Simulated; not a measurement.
**Sb_Mg (0) in a 54-atom cell of MgS (Fm-3m)**

Wanted: the geometry of Sb_Mg at charge 0 in MgS (Fm-3m), and the states that it brings. We take a cell of 54 host atoms with 1 Mg taken out and 1 Sb put in.

Program: an electronic-structure code. Level of theory: plane-wave PAW DFT, PBEsol; relaxation and single points of a defect supercell. Results are calculated unless marked as measured.

**1. Set-up**

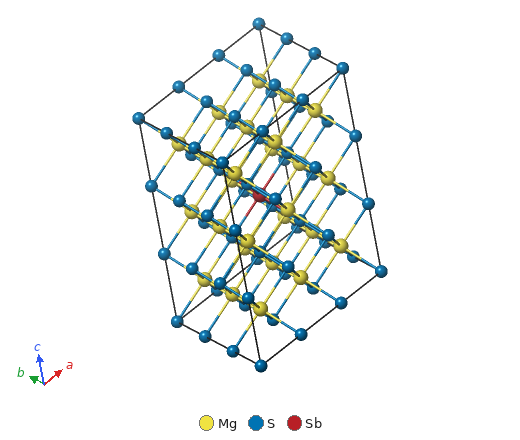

The starting structure, seen slightly off an axis (magnesium yellow, sulfur blue, antimony red). Bonds to atoms that aren't drawn are left out. Some periodic images of atoms are drawn too.

The cell holds 54 atoms: 26 Mg, 27 S and 1 Sb. Its edges and angles: a = 10.992 Å, b = 10.992 Å, c = 10.992 Å, α = 60.0°, β = 60.0°, γ = 60.0°. It derives from MgS (space group Fm-3m). Nearest the centre at fractional (0.667, 0.667, 0.333): Sb51 at 0.00 Å, S28 at 2.59 Å, S44 at 2.59 Å, S32 at 2.59 Å, S34 at 2.59 Å, S46 at 2.59 Å, S50 at 2.59 Å, Mg45 at 3.66 Å.

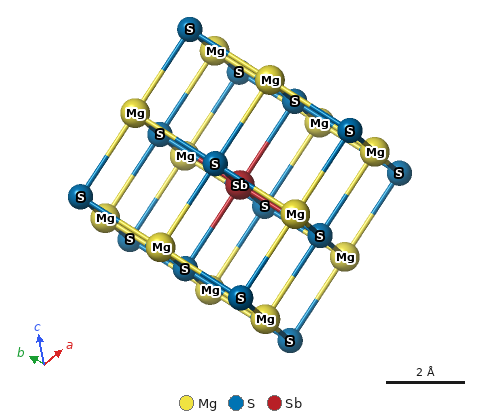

The atoms within 5 Å of the centre.

As a file:

```xyz
54
Lattice="0.0000 7.7729 7.7729 7.7729 0.0000 7.7729 7.7729 7.7729 0.0000" Properties=species:S:1:pos:R:3 pbc="T T T"
Mg    0.0000    0.0000    0.0000
S     2.5910    2.5910    2.5910
Mg    2.5910    2.5910    0.0000
S     5.1819    5.1819    2.5910
Mg    5.1819    5.1819    0.0000
S     7.7729    7.7729    2.5910
Mg    2.5910    0.0000    2.5910
S     5.1819    2.5910    5.1819
Mg    5.1819    2.5910    2.5910
S     7.7729    5.1819    5.1819
Mg    7.7729    5.1819    2.5910
S    10.3638    7.7729    5.1819
Mg    5.1819    0.0000    5.1819
S     7.7729    2.5910    7.7729
Mg    7.7729    2.5910    5.1819
S    10.3638    5.1819    7.7729
Mg   10.3638    5.1819    5.1819
S    12.9548    7.7729    7.7729
Mg    0.0000    2.5910    2.5910
S     2.5910    5.1819    5.1819
Mg    2.5910    5.1819    2.5910
S     5.1819    7.7729    5.1819
Mg    5.1819    7.7729    2.5910
S     7.7729   10.3638    5.1819
Mg    2.5910    2.5910    5.1819
S     5.1819    5.1819    7.7729
Mg    5.1819    5.1819    5.1819
S     7.7729    7.7729    7.7729
Mg    7.7729    7.7729    5.1819
S    10.3638   10.3638    7.7729
Mg    5.1819    2.5910    7.7729
S     7.7729    5.1819   10.3638
Mg    7.7729    5.1819    7.7729
S    10.3638    7.7729   10.3638
Mg   10.3638    7.7729    7.7729
S    12.9548   10.3638   10.3638
Mg    0.0000    5.1819    5.1819
S     2.5910    7.7729    7.7729
Mg    2.5910    7.7729    5.1819
S     5.1819   10.3638    7.7729
Mg    5.1819   10.3638    5.1819
S     7.7729   12.9548    7.7729
Mg    2.5910    5.1819    7.7729
S     5.1819    7.7729   10.3638
Mg    5.1819    7.7729    7.7729
S     7.7729   10.3638   10.3638
Mg    7.7729   10.3638    7.7729
S    10.3638   12.9548   10.3638
Mg    5.1819    5.1819   10.3638
S     7.7729    7.7729   12.9548
Sb    7.7729    7.7729   10.3638
S    10.3638   10.3638   12.9548
Mg   10.3638   10.3638   10.3638
S    12.9548   12.9548   12.9548
```

The host's dielectric constants go in as inputs: 5.53 for the electrons alone, 14.81 with the ions, from a response run on this crystal (DFPT, PBEsol) at that run's own cell.

The cell's shortest repeat is 11.0 Å.

The run is spin-polarised, with the moment locked to 1 μB.

**2. Relaxing the atoms, PBEsol**

Random displacements of about 0.05 Å break the site symmetry at the start, so that the relaxation can reach a distorted minimum if there is one. Forces are taken at the zone centre alone. The electron count is odd, so at least one spin is unpaired; this run locks the moment at 1 μB.

q0_M1.relax_smeared/input.yaml reads:

```yaml
crystal:
  lattice:
    - [0.0, 2.59095128, 2.59095128]
    - [2.59095128, 0.0, 2.59095128]
    - [2.59095128, 2.59095128, 0.0]
  atoms:
    - { symbol: Mg, position: [0.0, 0.0, 0.0] }
    - { symbol: S, position: [0.5, 0.5, 0.5] }
  supercell: [3, 3, 3]
  defects: [{ substitution: { at: 50, symbol: Sb } }]
basis:
  ecutwfc: 420
  xc_grid: 2
hamiltonian:
  xc: pbesol
kpoints:
  mp_grid: { grid: [1, 1, 1] }
magnetization:
  spin_polarized: true
  initial_magnetization: 1
  spin_locking: { lock_magnetization: hard }
scf:
  occupations: { method: fermi_dirac, width: 0.01 }
  max_iter: 60
output:
  forces: true
  charged_corrections: { epsilon: 5.53, static_epsilon: 14.81 }
relax:
  f_tol: 0.01
  max_steps: 80
  random_displacement: { amplitude: 0.05, seed: 8650 }
checkpoint:
  write: "../q0_M1.relax_smeared.run"
  compress: false
  write_wavefunctions: true
  write_every: 100000
```

Run with:

```
$ dft run input.yaml --threads 4 --pin off --max-ram 7536MiB --backend cpu --events-out ev --progress --plain --runs-dir out
```

Numbers of over 12 decimals in the logs are rounded to 6 here.

The program printed:

```text
[... repeated set-up lines and file paths are left out, and long positions are rounded to six places ...]
Engine: dft, aarch64-unknown-linux-gnu
Pseudopotentials: kind: paw
Pseudopotential: Mg, paw, valence charge 10, recommended cutoff 420 eV (normal), Mg.paw
Pseudopotential: S, paw, valence charge 6, recommended cutoff 420 eV (normal), S.paw
Pseudopotential: Sb, paw, valence charge 15, recommended cutoff 420 eV (normal), Sb.paw
Functional definition: PBEsol
  exchange = pbesol_x
  correlation = pbesol_c
Crystal: 54 atoms, lattice volume = 939.229 Å³
Basis set: ecut = 420 eV, 18197 PW (Γ), exchange–correlation on 150×150×150 points (8 copies of the dense FFT grid, shifted against one another)
Bands: 273, of which v1, the nominal top of the filled ones, is band 219 counted from 1 (218 counted from 0)
Symmetry: 1 space group operations
k-points: 1
Non-local potential: Mg, projectors of the file, l = 0: 3, l = 1: 2, l = 2: 1
Non-local potential: S, projectors of the file, l = 0: 2, l = 1: 2, l = 2: 2
Non-local potential: Sb, projectors of the file, l = 0: 2, l = 1: 2, l = 2: 2, l = 3: 2
PAW form: soft (Blöchl's): semilocal exchange-correlation on the pseudo side does not see the compensation charge
PAW frozen core: Mg, regenerated for the run's functional, and the local potential with it (the file was generated under x = pbe(κ = 0.804, μ = 0.219515), c = pbe(β = 0.066725))
PAW frozen core: S, regenerated for the run's functional, and the local potential with it (the file was generated under x = pbe(κ = 0.804, μ = 0.219515), c = pbe(β = 0.066725))
PAW frozen core: Sb, regenerated for the run's functional, and the local potential with it (the file was generated under x = pbe(κ = 0.804, μ = 0.219515), c = pbe(β = 0.066725))
PAW one-centre angular grid: Mg, 110 points (default); XC on 64 Gauss nodes
PAW one-centre angular grid: S, 110 points (default); XC on 64 Gauss nodes
PAW one-centre angular grid: Sb, 590 points (default); XC on 64 Gauss nodes
Initial density: superposition of atomic densities (chi_scale 0.1, normalization cell, long waves kept (reshape's long-wave potential 0.15 eV rms))
Starting moments: Σ|m| = 1 μB on 54 of 54 sites
Initial wavefunctions: pseudopotential atomic-orbital guess
Functional: x = pbesol(κ = 0.804, μ = 0.123457), c = pbesol(β = 0.046)
SCF iter   1: F=—  HF=-80084.197170 eV  |F-HF|=—  |Δ(HF+E_count)|=         —  Δρ=1.92e-2 (↑1.69e-2 ↓1.92e-2)  dr2=1.42e1  dr2_m=2.11e-2  M=1.000 μB ∫|m|=1.000 μB  β_m=0.30  ethr=3.10e-3  ⟨swp⟩=6.0  Hψ=2298  notcnv=0  defer=46
preconditioner: auto → Resta (q_TF=auto, 2.402 Å⁻¹)  ε∞=4.1  [insulator: Δε(μ)=0.034 eV  Ē_g=10.113 eV  σ=0.010 eV  W_gap=0.68  n_scr=228 (ndim 8)  ℏωp=17.9 eV  f_vac=0.000  D(μ)=34.77/eV (n_scr^D=282)  ε∞_Penn≈4.1]
spin=Collinear: Resta preconditioning applied to the charge; magnetization (m = ρ↑ − ρ↓) channel mixes plain (no charge-response kernel on spin).
SCF iter   2: F=—  HF=-80082.419957 eV  |F-HF|=—  |Δ(HF+E_count)|=    1.78e0  Δρ=1.34e-2 (↑1.19e-2 ↓1.34e-2)  dr2=5.72e0  dr2_m=1.81e-2  M=1.000 μB ∫|m|=1.003 μB  β_m=0.57  ethr=3.10e-3  ⟨swp⟩=2.0  Hψ=638  notcnv=0  defer=83
SCF iter   3: F=—  HF=-80081.911442 eV  |F-HF|=—  |Δ(HF+E_count)|=   5.09e-1  Δρ=3.32e-3 (↑3.32e-3 ↓3.00e-3)  dr2=3.69e-1  dr2_m=7.31e-3  M=1.000 μB ∫|m|=1.049 μB  β_m=0.67  ethr=1.31e-3  ⟨swp⟩=3.5  Hψ=876  notcnv=0  defer=96
SCF iter   4: F=—  HF=-80081.989125 eV  |F-HF|=—  |Δ(HF+E_count)|=   7.77e-2  Δρ=1.78e-3 (↑1.78e-3 ↓8.77e-4)  dr2=1.17e-1  dr2_m=5.10e-3  M=1.000 μB ∫|m|=1.070 μB  β_m=0.62  ethr=8.44e-5  ⟨swp⟩=3.5  Hψ=826  notcnv=0  defer=91
SCF iter   5: F=—  HF=-80081.988553 eV  |F-HF|=—  |Δ(HF+E_count)|=   5.72e-4  Δρ=3.99e-4 (↑3.99e-4 ↓3.45e-4)  dr2=4.43e-3  dr2_m=1.33e-4  M=1.000 μB ∫|m|=1.058 μB  β_m=0.76  ethr=2.69e-5  ⟨swp⟩=3.0  Hψ=649  notcnv=0  defer=91
SCF iter   6: F=—  HF=-80081.990126 eV  |F-HF|=—  |Δ(HF+E_count)|=   1.57e-3  Δρ=9.96e-5 (↑9.96e-5 ↓7.88e-5)  dr2=2.81e-4  dr2_m=1.13e-5  M=1.000 μB ∫|m|=1.055 μB  β_m=0.87  ethr=1.01e-6  ⟨swp⟩=2.0  Hψ=688  notcnv=0  defer=91
SCF iter   7: F=—  HF=-80081.990117 eV  |F-HF|=—  |Δ(HF+E_count)|=   8.62e-6  Δρ=4.06e-5 (↑4.06e-5 ↓1.68e-5)  dr2=5.16e-5  dr2_m=2.83e-6  M=1.000 μB ∫|m|=1.055 μB  β_m=0.91  ethr=6.44e-8  ⟨swp⟩=2.0  Hψ=936  notcnv=0  defer=91
SCF iter   8: F=—  HF=-80081.990118 eV  |F-HF|=—  |Δ(HF+E_count)|=   6.06e-7  Δρ=1.17e-5 (↑1.17e-5 ↓5.02e-6)  dr2=3.06e-6  dr2_m=2.35e-7  M=1.000 μB ∫|m|=1.055 μB  β_m=0.95  ethr=1.18e-8  ⟨swp⟩=2.0  Hψ=845  notcnv=0  defer=91
SCF iter   9: F=—  HF=-80081.990118 eV  |F-HF|=—  |Δ(HF+E_count)|=   2.27e-8  Δρ=4.94e-6 (↑4.94e-6 ↓1.65e-6)  dr2=6.19e-7  dr2_m=4.54e-8  M=1.000 μB ∫|m|=1.055 μB  β_m=0.98  ethr=5.72e-10  ⟨swp⟩=4.0  Hψ=1608  notcnv=0
SCF iter  10: F=—  HF=-80081.990118 eV  |F-HF|=—  |Δ(HF+E_count)|=   7.74e-9  Δρ=2.67e-6 (↑2.67e-6 ↓6.80e-7)  dr2=2.20e-7  dr2_m=1.40e-8  M=1.000 μB ∫|m|=1.055 μB  β_m=0.98  ethr=1.42e-10  ⟨swp⟩=3.5  Hψ=1301  notcnv=0
SCF iter  11: F=-80081.990118 eV  HF=-80081.990118 eV  |F-HF|=2.58e-8  |Δ(HF+E_count)|=   1.07e-8  Δρ=9.56e-7 (↑9.56e-7 ↓2.92e-7)  dr2=3.62e-8  dr2_m=1.65e-9  M=1.000 μB ∫|m|=1.055 μB  ethr=5.02e-11  ⟨swp⟩=3.0  Hψ=1173  notcnv=0
SCF 1 converged in 11 iterations: F = -80081.990118 eV  dr2 = 3.62e-8
  greatest PAW one-centre occupation: 1.000 electrons in one spin orbital (limit 2), on the Mg atom at site 6 (counted from 0), in its partial waves of l = 0
relax step   1: F+E_penalty+E_count = -80081.99011781 eV  Δ(F+E_penalty+E_count) = +0.000e0 eV  max|allowed force component| = 1.341e0 eV/Å  Δτ_max = 0.0000 Å  (11 SCF iters, dr2 threshold 2.50e-6 eV, accepted)
[... the SCF cycles and remarks between the steps are left out from here to the last step ...]
relax step   2: F+E_penalty+E_count = -80082.58899365 eV  Δ(F+E_penalty+E_count) = -5.989e-1 eV  max|allowed force component| = 6.353e-1 eV/Å  Δτ_max = 0.1994 Å  (5 SCF iters, dr2 threshold 1.00e-4 eV, accepted)
relax step   3: F+E_penalty+E_count = -80082.70428369 eV  Δ(F+E_penalty+E_count) = -1.153e-1 eV  max|allowed force component| = 6.293e-1 eV/Å  Δτ_max = 0.2000 Å  (5 SCF iters, dr2 threshold 2.52e-5 eV, accepted)
relax step   4: F+E_penalty+E_count = -80082.79396481 eV  Δ(F+E_penalty+E_count) = -8.968e-2 eV  max|allowed force component| = 1.115e-1 eV/Å  Δτ_max = 0.0830 Å  (4 SCF iters, dr2 threshold 8.89e-5 eV, accepted)
relax step   5: F+E_penalty+E_count = -80082.80137455 eV  Δ(F+E_penalty+E_count) = -7.410e-3 eV  max|allowed force component| = 6.247e-2 eV/Å  Δτ_max = 0.0130 Å  (5 SCF iters, dr2 threshold 7.77e-7 eV, accepted)
relax step   6: F+E_penalty+E_count = -80082.80475691 eV  Δ(F+E_penalty+E_count) = -3.382e-3 eV  max|allowed force component| = 2.455e-2 eV/Å  Δτ_max = 0.0118 Å  (5 SCF iters, dr2 threshold 2.44e-7 eV, accepted)
relax step   7: F+E_penalty+E_count = -80082.80490181 eV  Δ(F+E_penalty+E_count) = -1.449e-4 eV  max|allowed force component| = 1.893e-2 eV/Å  Δτ_max = 0.0048 Å  (5 SCF iters, accepted)
SCF iter   1: F=—  HF=-80082.805114 eV  |F-HF|=—  |Δ(HF+E_count)|=         —  Δρ=4.20e-5 (↑3.72e-5 ↓4.20e-5)  dr2=4.75e-5  dr2_m=2.60e-7  M=1.000 μB ∫|m|=1.106 μB  β_m=0.30  ethr=1.39e-7  ⟨swp⟩=5.0  Hψ=1137  notcnv=0  defer=91
SCF iter   2: F=—  HF=-80082.804983 eV  |F-HF|=—  |Δ(HF+E_count)|=   1.32e-4  Δρ=3.08e-5 (↑2.74e-5 ↓3.08e-5)  dr2=2.47e-5  dr2_m=1.41e-7  M=1.000 μB ∫|m|=1.106 μB  β_m=0.65  ethr=1.09e-8  ⟨swp⟩=1.0  Hψ=628  notcnv=0  defer=91
SCF iter   3: F=—  HF=-80082.804979 eV  |F-HF|=—  |Δ(HF+E_count)|=   3.90e-6  Δρ=3.19e-6 (↑3.10e-6 ↓3.19e-6)  dr2=2.62e-7  dr2_m=1.38e-9  M=1.000 μB ∫|m|=1.106 μB  β_m=0.77  ethr=5.65e-9  ⟨swp⟩=2.0  Hψ=838  notcnv=0  defer=91
SCF iter   4: F=-80082.804979 eV  HF=-80082.804979 eV  |F-HF|=1.88e-9  |Δ(HF+E_count)|=   5.83e-8  Δρ=6.91e-7 (↑6.52e-7 ↓6.91e-7)  dr2=1.99e-8  dr2_m=7.08e-11  M=1.000 μB ∫|m|=1.106 μB  ethr=2.29e-11  ⟨swp⟩=4.0  Hψ=1537  notcnv=0
SCF 8 converged in 4 iterations: F = -80082.804979 eV  dr2 = 1.99e-8
relax step   8: F+E_penalty+E_count = -80082.80497876 eV  Δ(F+E_penalty+E_count) = -7.696e-5 eV  max|allowed force component| = 1.871e-3 eV/Å  Δτ_max = 0.0024 Å  (4 SCF iters, accepted)
NSCF: frozen V_eff on 1 k-points
the band table was solved once a step of the walk had ended and its energy, with any forces and stress, was formed, with the checks that follow a solve (2129 applications of the Hamiltonian). They found nothing against the state; [...]
SCF converged after 4 iterations
Magnetization: 1.0000 μB (219.0000 up, 218.0000 down)
Absolute magnetization: 1.1093 μB (∫|ρ↑−ρ↓|, with the PAW one-centre terms)
Spin contamination: 0.0017 ħ² per cell (⟨S²⟩ above its minimum at these occupations)
Per-site moments (μB) at R_I (Å): [(-0.000141845, 1.052595), (0.00162491, 1.052509), (7.605003986853151e-5, 1.066738), [... 51 left out ...]
Free energy (F): -80082.804979 eV
Harris-Foulkes:  -80082.804979 eV  (|F-HF|=1.88e-9)
Internal energy: -80082.804979 eV  (E = F + TS)
E sigma→0 (E₀):  -80082.804979 eV
Fermi energy:    9.347452 (↑ 9.514375, ↓ 8.156813) eV
--- Per-component energies (eV) ---
  E_band       = -8630.243026
  E_kinetic    = 5166.487091
  E_local      = -44691.030946  (includes V_loc(G=0)·N_el)
  E_nonlocal   = 3619.603376
  E_hartree    = 16051.064840
  E_xc         = -3531.879173
  E_vxc        = -3493.294226  (∫ρ·V_xc dr)
  E_paw        = -27590.516756  (= ΣΔE_a)
  E_vpaw       = -1334.137377  (= ΣTr[D̂ρ^β])
  E_aug_tail   = -0.000055  (compensation charges beyond the density's cutoff)
  E_ewald      = -29110.068263
  E_core_change = 3.534907  (= ΣΔE_core)
  E_smearing   = -0.000000  (= −TS)
  E_closure    = -0.000000  (closes the sum)
  Σ components = -80082.804979   (vs F -80082.804979, Δ=0.00e0)
--- Forces (eV/Å), atoms counted from 1 ---
  atom   1  Mg     0.00005488     0.00008782     0.00108170
  atom   2  S      0.00054967    -0.00012079     0.00021869
  [... 25 atoms left out ...]
  atom  28  S     -0.00001080    -0.00000381     0.00022361
  [... 3 atoms left out ...]
  atom  32  S      0.00006944     0.00010064     0.00006027
  atom  33  Mg     0.00004378    -0.00187089     0.00027876
  atom  34  S     -0.00068867    -0.00004627     0.00010652
  [... 9 atoms left out ...]
  atom  44  S      0.00005549     0.00023300    -0.00003229
  atom  45  Mg    -0.00113660    -0.00004372     0.00045886
  atom  46  S     -0.00024529    -0.00000107     0.00019958
  atom  47  Mg     0.00015740     0.00159361     0.00029999
  [... 2 atoms left out ...]
  atom  50  S      0.00004036    -0.00053027    -0.00031601
  atom  51  Sb     0.00003758     0.00047297     0.00012824
  [... 3 atoms left out ...]
  max |Σ_I F_I| component: 7.28e-6 eV/Å
--- Band table (eV) ---
  k-point 0 ↑: bands = ["-67.7421", "-67.7419", "-67.7419", "-67.7418", [... 265 left out ...] "14.2546", "14.2823", "14.2824", "14.3771"]
  k-point 0 ↓: bands = ["-67.7421", "-67.7420", "-67.7420", "-67.7418", [... 265 left out ...] "14.2733", "14.3084", "14.3085", "14.3972"]
--- Relaxed structure (8 steps of the walk, 8 accepted, 0 SCFs on fresh bases) ---
  F+E_penalty+E_count = -80082.80497876 eV   max|allowed force component| = 1.871e-3 eV/Å
  atoms:
    - { symbol: Mg, position: [0.000888, 0.000828, -0.000860] }
    - { symbol: S, position: [0.171551, 0.162076, 0.166098] }
    [... 25 atoms left out ...]
    - { symbol: S, position: [0.497933, 0.497886, 0.502090] }
    [... 3 atoms left out ...]
    - { symbol: S, position: [0.497947, 0.835687, 0.164280] }
    - { symbol: Mg, position: [0.330763, 0.666759, 0.333215] }
    - { symbol: S, position: [0.482050, 0.851583, 0.517969] }
    [... 9 atoms left out ...]
    - { symbol: S, position: [0.851628, 0.482007, 0.148392] }
    - { symbol: Mg, position: [0.670592, 0.331932, 0.329432] }
    - { symbol: S, position: [0.835722, 0.497902, 0.502083] }
    - { symbol: Mg, position: [0.666816, 0.330709, 0.669262] }
    [... 2 atoms left out ...]
    - { symbol: S, position: [0.835754, 0.835692, 0.164284] }
    - { symbol: Sb, position: [0.666832, 0.666800, 0.333176] }
    [... 3 atoms left out ...]
```

Run time: 61 s. Hardware: 4 threads of Arm Neoverse V2, shared host; peak memory 1.8 GiB; 3.9 min of CPU time.

The steps of the relaxation:

| step | energy less that of the first step (eV) | largest force component (eV/Å) |
| --- | --- | --- |
| 1 | 0.0000 | 1.3406 |
| 2 | -0.5989 | 0.6353 |
| 3 | -0.7142 | 0.6293 |
| 4 | -0.8038 | 0.1115 |
| 5 | -0.8113 | 0.0625 |
| 6 | -0.8146 | 0.0245 |
| 7 | -0.8148 | 0.0189 |
| 8 | -0.8149 | 0.0019 |

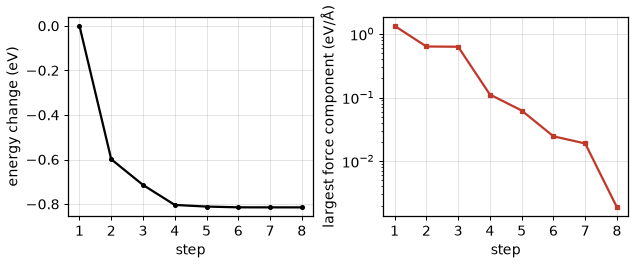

Energy and largest force along the relaxation.

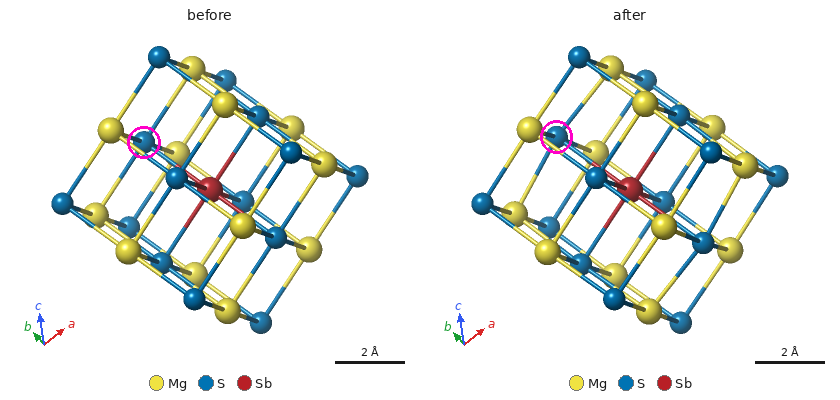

Before and after: the atoms that start within 5 Å of the centre. S34, which moves most, is ringed if it is among them.

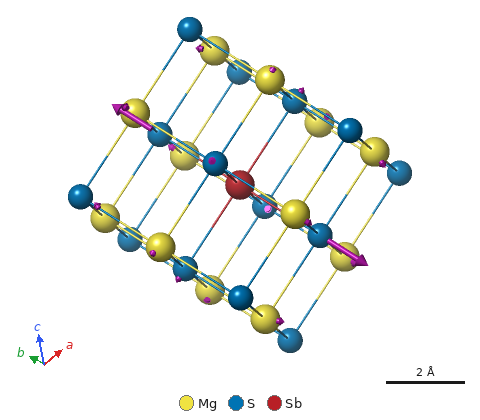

Displacements in the relaxation from the typed sites near the centre, exaggerated, the mean shift taken out; the longest in the cell stands for 0.28 Å.

The atoms that moved most (Å, from the sites as typed, ahead of the random displacement, the mean shift of all atoms taken out):

| atom | dx | dy | dz | length |
| --- | --- | --- | --- | --- |
| S34 | 0.282 | 0.000 | 0.000 | 0.282 |
| S44 | -0.282 | 0.000 | 0.000 | 0.282 |
| Mg7 | -0.111 | 0.000 | 0.000 | 0.111 |
| Mg23 | 0.111 | 0.000 | 0.000 | 0.111 |
| S2 | -0.040 | 0.033 | 0.000 | 0.052 |
| S4 | 0.040 | -0.033 | 0.000 | 0.052 |
| S48 | -0.040 | -0.033 | 0.000 | 0.052 |
| S36 | 0.040 | 0.033 | 0.000 | 0.052 |

The largest force component ends at 0.0019 eV/Å, within the tolerance of 0.01 eV/Å. The energy fell by 0.81 eV, counted from the randomly displaced start.

Neighbours of Sb51 at the end:

| atom | distance (Å) |
| --- | --- |
| S32 | 2.626 |
| S46 | 2.626 |
| S28 | 2.626 |
| S50 | 2.626 |
| S34 | 2.873 |
| S44 | 2.873 |
| Mg13 | 3.681 |
| Mg45 | 3.681 |
| Mg35 | 3.681 |
| Mg21 | 3.681 |
| Mg39 | 3.681 |
| Mg49 | 3.681 |
| Mg9 | 3.681 |
| Mg53 | 3.681 |
| Mg33 | 3.694 |
| Mg37 | 3.694 |

[end of part 1 of 2]

[Logs are printed without paths, hosts, clocks, repeated set-up lines and the standing remarks that a program may print on its own settings, such as how far it seeks lower states.]

[Hosts, paths, dates, database ids (printed as entryN), source tags and the programs' standing remarks are cut or masked in the printed files.]

[A defect's name tells the site on which it was built; relaxed atoms can leave that site.]

[For some hosts the program warned that the k-mesh of the response run may be too coarse for force constants and the static dielectric constant; such warnings are not shown here.]
